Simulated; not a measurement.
# How the 3s states of Na change at the (100) surface

A free-standing slab of Na with (100) faces, 6 atomic layers thick. An LDA calculation by the program (a plane-wave cutoff of 420 eV and 10 × 10 × 1 k-points). Curves are smoothed (Gaussian, σ = 0.15 eV).

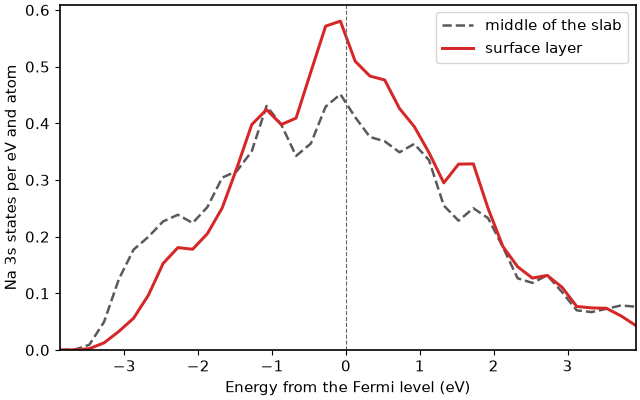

In the range drawn the filled Na 3s states of a surface atom lie at −1.06 eV on average, those of an atom in the middle of the slab at −1.33 eV. At the Fermi level the surface atom has 0.55 Na 3s states per eV, the inner one 0.44.

So thin a slab has no true bulk in its middle.

Measured cost: 15 s on 8 threads of Arm Neoverse N1, shared host (SCF, states at listed k-points, fields at the nuclei and DOS, LDA, Na, 6 atoms, k-mesh 10×10×1, cutoff 420 eV).
